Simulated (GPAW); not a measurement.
# What local fields do to Si

Si, cubic, space group Fd3̄m (No. 227); a = 5.427 Å. GPAW computed the response with LDA, with local fields in the random-phase approximation (RPA), on a mesh of 11 × 11 × 11 k-points, with Lorentzian lines of 0.30 eV full width, widened afterwards by a Gaussian of 0.44 eV to dampen the ripples of the k-mesh.

The dashed curve comes from the same bands and matrix elements, but takes the inner field as uniform.

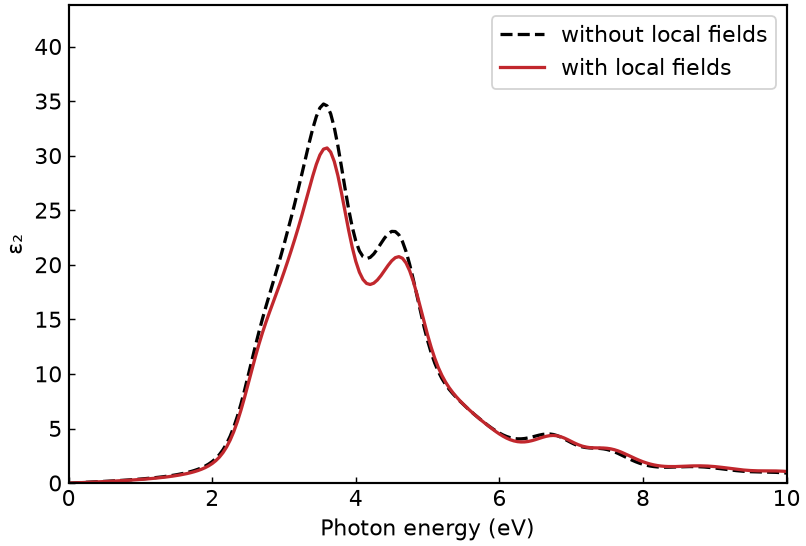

Local fields take the electrons' dielectric constant ε∞ from 14.19 to 13.13, a change of −7.5 %. Over the range shown they shrink the area under ε₂ by 7 %. The tallest peak of ε₂ stays near 3.6 eV while its height goes from 34.7 to 30.7.

Weak waves in the curves can still stem from the k-mesh. Excitons are missing, so measured absorption is stronger near its onset. The smallest gap of all, 0.47 eV on the mesh, is indirect; the weak absorption that sets in there needs phonons and is missing here. LDA as a rule gives too small gaps, so direct absorption probably starts at a higher energy in the real crystal.

The crystal structure behind this run, an ordinary form of Si, was measured under non-ambient conditions.

Measured cost of this study's runs, whether or not they are used above (GPAW, LDA, Si, 2 atoms, cutoff 500 eV), all on 1 thread of Arm Neoverse V1, shared host:

| run | k-mesh | local-field cutoff | wall time |
| --- | --- | --- | --- |
| SCF | 7×7×7 | – | 3.3 s |
| states at fixed density | 11×11×11 | – | 23 s |
| dielectric function | 11×11×11 | 50 eV | 3.6 s |

Each time is that of one step. Some steps read the files of earlier runs, which need not all be listed here.
